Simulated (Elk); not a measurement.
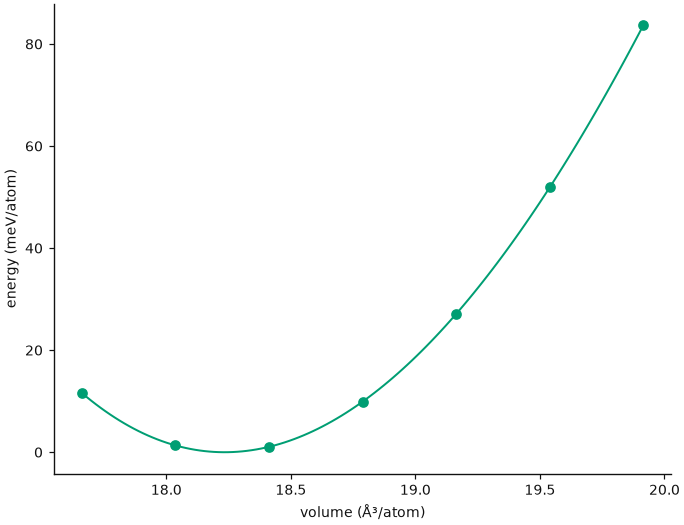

The picture above shows the energy against volume.

How it was computed, with Elk 11.2.3 (patched build): all-electron LAPW DFT, no spin polarisation; energies at scaled volumes of the given cell, shape and fractions fixed, counted from the fit's minimum, third-order Birch-Murnaghan fit. Level: PBEsol.

Q: For which of these solids was it computed?
A. InP, P6_3mc (No. 186)
B. Ta, Fm-3m (No. 225)
C. Bi, P2/m (No. 10)

A: B, Ta: energy from 1.05 meV/atom to 83.67 meV/atom, V0 18.23 Å³/atom, B0 197 GPa. The others give: Bi, energy from 0.27 meV/atom to 22.49 meV/atom, V0 33.38 Å³/atom, B0 53.8 GPa; InP, energy from 0.24 meV/atom to 25.51 meV/atom, V0 25.38 Å³/atom, B0 66.6 GPa.

For Bi, limits of the calculation: spin-orbit coupling left out, heavy elements; shape and atomic fractions are frozen while scaling, which makes layered, chain and framework solids too stiff.

For InP, limits of the calculation: shape and atomic fractions are frozen while scaling, which makes layered, chain and framework solids too stiff.

Wall times: PBEsol single point (2 runs), 2.5 to 20 min each on 2 threads of Arm Neoverse V1; PBEsol equation of state (4 atoms), 76 min on 8 threads of Intel Xeon at 2.5 GHz (Skylake/Cascade Lake). Launch command of the longest: `OMP_NUM_THREADS=8 elk`. Each time covers all that its run computed. The hosts were shared with other jobs.
